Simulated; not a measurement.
# GdScGe: which moments are parallel?

GdScGe in the tetragonal space group I4/mmm. Collinear spins, PBEsol+U. Arrows show the moments; their direction in space is only a way to draw them. Other atoms are drawn small. Thin lines mark a cell that repeats in the calculation.

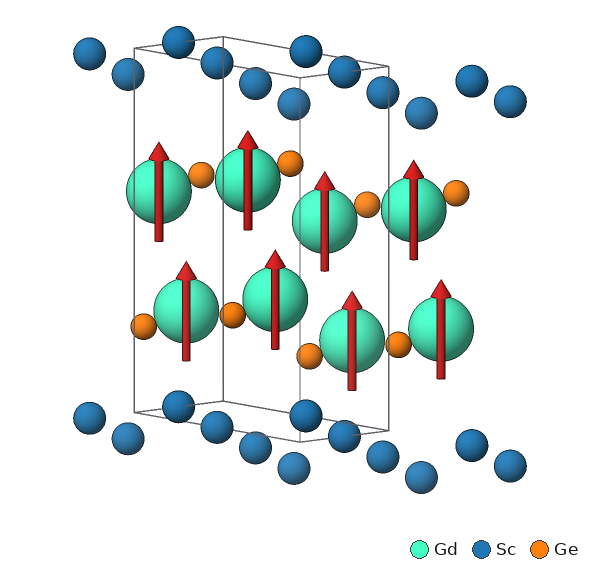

The Gd atoms carry 7.28 μB each, as the program attributes them to the atoms. Weaker moments, up to 0.11 μB on Sc, have no arrow. All Gd moments point the same way: the order is ferromagnetic. One run doesn't tell whether another order has a lower energy.

The run (SCF, PBEsol+U, spin-polarised, GdScGe, 6 atoms, k-mesh 14×14×14, cutoff 420 eV) took 2.7 min on 4 threads of Arm Neoverse V2, shared host.
